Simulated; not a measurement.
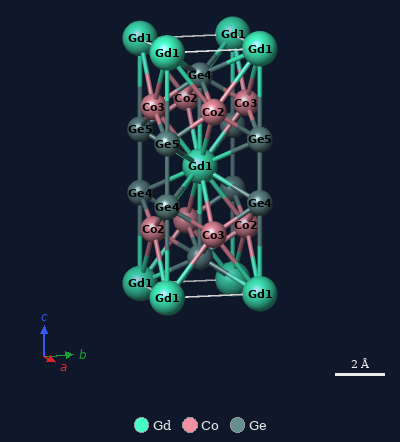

Figure 1. The input geometry (ball-and-stick view of the cell 2 times as large as that of the calculation, set on its symmetry axes, seen slightly off an axis; atoms are numbered from 1 in the order of the input).

**Geometry relaxation of GdCo$_{2}$Ge$_{2}$ (part 1 of 2)**

- system: GdCo$_{2}$Ge$_{2}$ (I4/mmm, 5 atoms in the cell)
- method: DFT, PBE, plane waves, PAW, Ueff = 6 eV on Gd f, spin-polarised

The structure derives from a Materials Project entry. Figures and captions count atoms from 1; the log counts them from 0 in places.

**The input**
```yaml
crystal:
  lattice:
    - [-1.9855897219, 1.9855897219, 5.1046915166]
    - [1.9855897219, -1.9855897219, 5.1046915166]
    - [1.9855897219, 1.9855897219, -5.1046915166]
  atoms:
    - { symbol: Gd, position: [0.0, 0.0, 0.0], spin: 7.79 }
    - { symbol: Co, position: [0.25, 0.75, 0.5], spin: 0.05 }
    - { symbol: Co, position: [0.75, 0.25, 0.5], spin: 0.05 }
    - { symbol: Ge, position: [0.3707276739, 0.3707276739, 0.0] }
    - { symbol: Ge, position: [0.6292723261, 0.6292723261, 0.0] }
basis:
  ecutwfc: 300
  ecutrho_ratio: 4
kpoints:
  mp_grid: { grid: [6, 6, 6] }
hamiltonian:
  xc: pbe
  hubbard:
    sites:
      - { species: Gd, l: f, u_eff: 6.0, starting_ns: start.occupation_matrices }
    ns_hold: { iters: 6 }
scf:
  occupations: { method: gaussian, width: 0.05 }
  lower_state_search: "off"
output:
  forces: true
  stress: true
  eigenvalues: true
  populations: true
magnetization:
  spin_polarized: true
relax:
  f_tol: 0.01
  max_steps: 40
  cell: { stress_tol: 0.1, fix: [volume] }
```

Run on 2 threads of Intel Xeon @ 2.70GHz, 189 GiB of memory available, shared host.

Run as:
```bash
dft run input.yaml --threads 2 --pin off --max-ram 5120MiB --backend cpu --events-out ev --progress --plain --runs-dir out
```

**Output**
```
Warning: basis.ecutwfc = 300 eV is below the records' recommended 420 eV, and the density's cutoff is lower with it unless basis.ecutrho_ratio is high enough to keep the records' density cutoff: compare with a run at a higher cutoff
Warning: basis.ecutrho_ratio = 4 (ecutrho = 1200 eV) is below the records' recommended 1680 eV
basis.fft_grid_basis auto: the FFT boxes are laid along the combinations [[1, 0, 1], [0, 1, 1], [0, 0, 1]] of the cell's own vectors, 3.971, 3.971 and 5.826 Å long. The dense box has 24×24×36 points. Along the cell's own vectors, as sized, it would have 36×36×36, 2.25 times as many. Of the 16 symmetry operations that the crystal satisfies within crystal.symmetry.tolerance (time reversal apart; of a slab, those that keep its plane) the dense box along the cell's own vectors carries 16, and the one as laid loses 12 of those. basis.fft_grid_basis: typed keeps the cell's own vectors: state it where this run's energies or levels are differenced outside the engine with another run's, or held beside a run that keeps those vectors.
Gd: projections on atomic orbitals take those of the free atom [Kr 4d10] 4f7 5s2 5p6 5d1 6s2, of charge +0.00 (hamiltonian.pseudopotentials.projection_atoms); the dataset's partial waves leave at most 2.5e-4 of an orbital's norm unspanned inside its sphere
Co: projections on atomic orbitals take those of the free atom [Ne] 3s2 3p6 3d7 4s2, of charge +0.00 (hamiltonian.pseudopotentials.projection_atoms); the dataset's partial waves leave at most 1.4e-6 of an orbital's norm unspanned inside its sphere
Ge: projections on atomic orbitals take those of the free atom [Ar] 3d10 4s2 4p2, of charge +0.00 (hamiltonian.pseudopotentials.projection_atoms); the dataset's partial waves leave at most 1.2e-6 of an orbital's norm unspanned inside its sphere
hamiltonian.hubbard.sites[].starting_ns: atoms 0 take their starting occupation matrices from start.occupation_matrices, whose run converged (SHA-256 )
Engine: dft, x86_64-unknown-linux-gnu
Pseudopotentials: kind: paw
Pseudopotential: Gd, paw, valence charge 18, recommended cutoff 420 eV (normal), Gd.paw
Pseudopotential: Co, paw, valence charge 17, recommended cutoff 420 eV (normal), Co.paw
Pseudopotential: Ge, paw, valence charge 14, recommended cutoff 420 eV (normal), Ge.paw
Functional definition: PBE
  parameter kappa = 0.804
  parameter beta = 0.06672455060314922
  exchange = pbe_x(kappa = kappa, mu = beta*pi^2/3)
  correlation = pbe_c(beta = beta)
Crystal: 5 atoms, lattice volume = 80.502 Å³
Basis set: ecut = 300 eV, 963 PW (Γ), FFT grids on a1+a3, a2+a3, a3, exchange–correlation on 48×48×72 points (8 copies of the dense FFT grid, shifted against one another)
Bands: 53, of which v1, the nominal top of the filled ones, is band 40 counted from 1 (39 counted from 0)
Symmetry: 16 space group operations
Space group: I4/mmm (ITA 139), of the structure as read, at distance tolerance 4.3e-5 Å
Magnetic group: BNS 139.531 (UNI 1191), of the structure as read, at distance tolerance 4.3e-5 Å
k-points: 30 of 216
Non-local potential: Gd, projectors of the file, l = 0: 3, l = 1: 2, l = 2: 2, l = 3: 3
Non-local potential: Co, projectors of the file, l = 0: 3, l = 1: 2, l = 2: 3, l = 3: 1
Non-local potential: Ge, projectors of the file, l = 0: 2, l = 1: 2, l = 2: 3, l = 3: 1
PAW form: soft (Blöchl's): semilocal exchange-correlation on the pseudo side does not see the compensation charge
PAW one-centre angular grid: Gd, 590 points (default); XC on 64 Gauss nodes
PAW one-centre angular grid: Co, 590 points (default); XC on 64 Gauss nodes
PAW one-centre angular grid: Ge, 590 points (default); XC on 64 Gauss nodes
Initial density: superposition of atomic densities (chi_scale 0.1, normalization cell, long waves kept (reshape's long-wave potential 0.00 eV rms))
Starting moments: Σ|m| = 7.89 μB on 3 of 5 sites
Initial wavefunctions: pseudopotential atomic-orbital guess
Functional: x = pbe(κ = 0.804, μ = 0.2195149727645171), c = pbe(β = 0.06672455060314922)
iter 1 solved again at ethr=2.23e-3 eV; its pass at ethr=3.10e-3 eV (dr2=1.78e0 eV) is discarded
SCF iter   1: F=—  HF=-28173.133444 eV  |F-HF|=—  |Δ(HF+E_count)|=         —  Δρ=1.73e-1 (↑1.46e-1 ↓1.73e-1)  dr2=1.79e0  dr2_m=1.81e1  M=7.534 μB ∫|m|=7.784 μB  β_m=0.30  ethr=2.23e-3  ⟨swp⟩=1.4  Hψ=13159  notcnv=0
preconditioner: auto → Kerker (q_TF=auto, 2.725 Å⁻¹)  [metal: Δε(μ)=0.008 eV  Ē_g=14.811 eV  σ=0.050 eV  W_gap=0.09  n_scr=32 (ndim 8)  ℏωp=32.6 eV  f_vac=0.000  D(μ)=3.63/eV (n_scr^D=32)]
spin=Collinear: Kerker preconditioning applied to the charge; magnetization (m = ρ↑ − ρ↓) channel mixes plain (no charge-response kernel on spin).
SCF iter   2: F=—  HF=-28174.196820 eV  |F-HF|=—  |Δ(HF+E_count)|=    1.06e0  Δρ=1.23e-1 (↑1.08e-1 ↓1.23e-1)  dr2=2.58e0  dr2_m=9.44e0  M=7.559 μB ∫|m|=7.675 μB  β_m=0.30  ethr=2.23e-3  ⟨swp⟩=3.0  Hψ=6299  notcnv=0
SCF iter   3: F=—  HF=-28174.900012 eV  |F-HF|=—  |Δ(HF+E_count)|=   7.03e-1  Δρ=8.71e-2 (↑7.64e-2 ↓8.71e-2)  dr2=6.60e-1  dr2_m=4.82e0  M=7.428 μB ∫|m|=7.597 μB  β_m=0.30  ethr=2.23e-3  ⟨swp⟩=2.0  Hψ=4144  notcnv=0  defer=259
SCF iter   4: F=—  HF=-28175.227628 eV  |F-HF|=—  |Δ(HF+E_count)|=   3.28e-1  Δρ=6.01e-2 (↑5.96e-2 ↓6.01e-2)  dr2=7.55e-2  dr2_m=2.63e0  M=7.403 μB ∫|m|=7.546 μB  β_m=0.30  ethr=8.25e-4  ⟨swp⟩=2.0  Hψ=5269  notcnv=0  defer=261
SCF iter   5: F=—  HF=-28175.398235 eV  |F-HF|=—  |Δ(HF+E_count)|=   1.71e-1  Δρ=4.38e-2 (↑4.38e-2 ↓4.25e-2)  dr2=3.54e-2  dr2_m=1.36e0  M=7.334 μB ∫|m|=7.493 μB  β_m=0.30  ethr=9.44e-5  ⟨swp⟩=2.5  Hψ=5787  notcnv=0  defer=258
SCF iter   6: F=—  HF=-28175.513603 eV  |F-HF|=—  |Δ(HF+E_count)|=   1.15e-1  Δρ=3.08e-2 (↑3.08e-2 ↓3.02e-2)  dr2=1.15e-2  dr2_m=6.82e-1  M=7.304 μB ∫|m|=7.454 μB  β_m=0.30  ethr=4.42e-5  ⟨swp⟩=2.3  Hψ=5705  notcnv=0  defer=247
SCF iter   7: F=—  HF=-28175.569949 eV  |F-HF|=—  |Δ(HF+E_count)|=   5.63e-2  Δρ=2.18e-2 (↑2.18e-2 ↓2.15e-2)  dr2=9.59e-4  dr2_m=3.45e-1  M=7.279 μB ∫|m|=7.423 μB  β_m=1.00  ethr=1.44e-5  ⟨swp⟩=2.1  Hψ=5809  notcnv=0  defer=247
Mixer restart at iter 7: flushing history
SCF iter   8: F=—  HF=-28175.555572 eV  |F-HF|=—  |Δ(HF+E_count)|=         —  Δρ=2.07e-3 (↑2.07e-3 ↓1.65e-3)  dr2=2.11e-3  dr2_m=1.82e-3  M=7.206 μB ∫|m|=7.341 μB  β_m=0.30  ethr=1.20e-6  ⟨swp⟩=2.7  Hψ=5748  notcnv=0  defer=247
SCF iter   9: F=—  HF=-28175.594538 eV  |F-HF|=—  |Δ(HF+E_count)|=   3.90e-2  Δρ=1.24e-3 (↑1.24e-3 ↓9.70e-4)  dr2=3.38e-4  dr2_m=7.97e-4  M=7.197 μB ∫|m|=7.332 μB  β_m=0.30  ethr=1.20e-6  ⟨swp⟩=2.1  Hψ=5218  notcnv=0  defer=241
SCF iter  10: F=—  HF=-28175.614069 eV  |F-HF|=—  |Δ(HF+E_count)|=   1.95e-2  Δρ=9.11e-4 (↑9.11e-4 ↓8.23e-4)  dr2=7.95e-4  dr2_m=3.55e-4  M=7.191 μB ∫|m|=7.324 μB  β_m=0.30  ethr=4.22e-7  ⟨swp⟩=2.0  Hψ=5643  notcnv=0  defer=241
SCF iter  11: F=—  HF=-28175.623824 eV  |F-HF|=—  |Δ(HF+E_count)|=   9.76e-3  Δρ=5.20e-4 (↑4.68e-4 ↓5.20e-4)  dr2=1.57e-4  dr2_m=1.61e-4  M=7.186 μB ∫|m|=7.319 μB  β_m=0.30  ethr=4.22e-7  ⟨swp⟩=2.0  Hψ=5660  notcnv=0  defer=241
SCF iter  12: F=—  HF=-28175.628771 eV  |F-HF|=—  |Δ(HF+E_count)|=   4.95e-3  Δρ=4.66e-4 (↑4.66e-4 ↓3.58e-4)  dr2=3.72e-5  dr2_m=1.13e-4  M=7.181 μB ∫|m|=7.314 μB  β_m=0.30  ethr=1.96e-7  ⟨swp⟩=2.0  Hψ=4883  notcnv=0  defer=241
SCF iter  13: F=—  HF=-28175.631144 eV  |F-HF|=—  |Δ(HF+E_count)|=   2.37e-3  Δρ=3.69e-4 (↑3.69e-4 ↓2.92e-4)  dr2=7.35e-5  dr2_m=5.93e-5  M=7.178 μB ∫|m|=7.311 μB  β_m=0.30  ethr=4.65e-8  ⟨swp⟩=2.0  Hψ=5900  notcnv=0  defer=239
Mixer restart at iter 13: flushing history
spin-set hold released at iteration 13 (site moments contracting): the magnetisation degrees of freedom join the quasi-Newton model from the next iteration; the mixer history was flushed
SCF iter  14: F=—  HF=-28175.632379 eV  |F-HF|=—  |Δ(HF+E_count)|=   1.23e-3  Δρ=2.41e-4 (↑2.41e-4 ↓2.23e-4)  dr2=5.74e-6  dr2_m=3.85e-5  M=7.176 μB ∫|m|=7.308 μB  β_m=0.64  ethr=4.65e-8  ⟨swp⟩=2.0  Hψ=4919  notcnv=0  defer=237
SCF iter  15: F=—  HF=-28175.633736 eV  |F-HF|=—  |Δ(HF+E_count)|=   1.36e-3  Δρ=7.04e-4 (↑7.04e-4 ↓5.57e-4)  dr2=9.54e-4  dr2_m=8.11e-6  M=7.167 μB ∫|m|=7.300 μB  β_m=0.44  ethr=7.18e-9  ⟨swp⟩=3.0  Hψ=6617  notcnv=0  defer=237
SCF iter  16: F=—  HF=-28175.633659 eV  |F-HF|=—  |Δ(HF+E_count)|=   7.68e-5  Δρ=1.07e-4 (↑9.17e-5 ↓1.07e-4)  dr2=1.08e-6  dr2_m=7.05e-6  M=7.168 μB ∫|m|=7.299 μB  β_m=0.72  ethr=7.18e-9  ⟨swp⟩=2.9  Hψ=5667  notcnv=0  defer=236
SCF iter  17: F=—  HF=-28175.633667 eV  |F-HF|=—  |Δ(HF+E_count)|=   8.55e-6  Δρ=6.29e-5 (↑5.92e-5 ↓6.29e-5)  dr2=5.04e-7  dr2_m=2.69e-6  M=7.166 μB ∫|m|=7.298 μB  β_m=0.86  ethr=1.35e-9  ⟨swp⟩=2.3  Hψ=4997  notcnv=0  defer=236
SCF iter  18: F=—  HF=-28175.633671 eV  |F-HF|=—  |Δ(HF+E_count)|=   3.92e-6  Δρ=2.89e-5 (↑1.03e-5 ↓2.89e-5)  dr2=3.73e-7  dr2_m=2.44e-7  M=7.164 μB ∫|m|=7.297 μB  β_m=0.93  ethr=6.30e-10  ⟨swp⟩=3.0  Hψ=5752  notcnv=0  defer=236
SCF iter  19: F=—  HF=-28175.633672 eV  |F-HF|=—  |Δ(HF+E_count)|=   1.29e-7  Δρ=2.49e-5 (↑2.49e-5 ↓1.62e-5)  dr2=1.04e-6  dr2_m=2.34e-8  M=7.163 μB ∫|m|=7.297 μB  β_m=0.97  ethr=4.67e-10  ⟨swp⟩=2.0  Hψ=5031  notcnv=0  defer=236
SCF iter  20: F=—  HF=-28175.633672 eV  |F-HF|=—  |Δ(HF+E_count)|=   1.23e-8  Δρ=1.68e-5 (↑1.68e-5 ↓1.21e-5)  dr2=5.04e-7  dr2_m=6.07e-9  M=7.164 μB ∫|m|=7.297 μB  β_m=0.83  ethr=4.67e-10  ⟨swp⟩=2.4  Hψ=4761  notcnv=0  defer=236
SCF iter  21: F=-28175.633671 eV  HF=-28175.633671 eV  |F-HF|=7.08e-9  |Δ(HF+E_count)|=   4.13e-8  Δρ=2.75e-6 (↑1.27e-6 ↓2.75e-6)  dr2=9.77e-9  dr2_m=7.89e-10  M=7.164 μB ∫|m|=7.298 μB  ethr=1.25e-10  ⟨swp⟩=8.2  Hψ=11967  notcnv=0
SCF 1 converged in 21 iterations: F = -28175.633671 eV  dr2 = 9.77e-9
  greatest PAW one-centre occupation: 1.002 electrons in one spin orbital (limit 2), on the Co atom at site 2 (counted from 0), in its partial waves of l = 1
relax step   1: F+E_penalty+E_count = -28175.63367146 eV  Δ(F+E_penalty+E_count) = +0.000e0 eV  max|allowed force component| = 7.657e-3 eV/Å  Δτ_max = 0.0000 Å  P = +0.001 GPa  Ω = 80.502 Å³  fix = [volume]  reactions: volume +0.001 GPa  (21 SCF iters, dr2 threshold 1.00e-7 eV, accepted)
Initial density: handed on by an earlier stage of this run
Starting moments: Σ|m| = 7.89 μB on 3 of 5 sites; this step starts from the density that it was given
Initial wavefunctions: pseudopotential atomic-orbital guess (no wavefunctions were taken with the density)
iter 1 solved again at ethr=7.93e-8 eV; its pass at ethr=3.10e-3 eV (dr2=6.34e-5 eV) is discarded
```

Time and hardware: the run behind this (5 atoms in its input) took 35 s (wall time) on 2 threads of Intel Xeon at 2.7 GHz. The machine was shared, and the program was a development build.
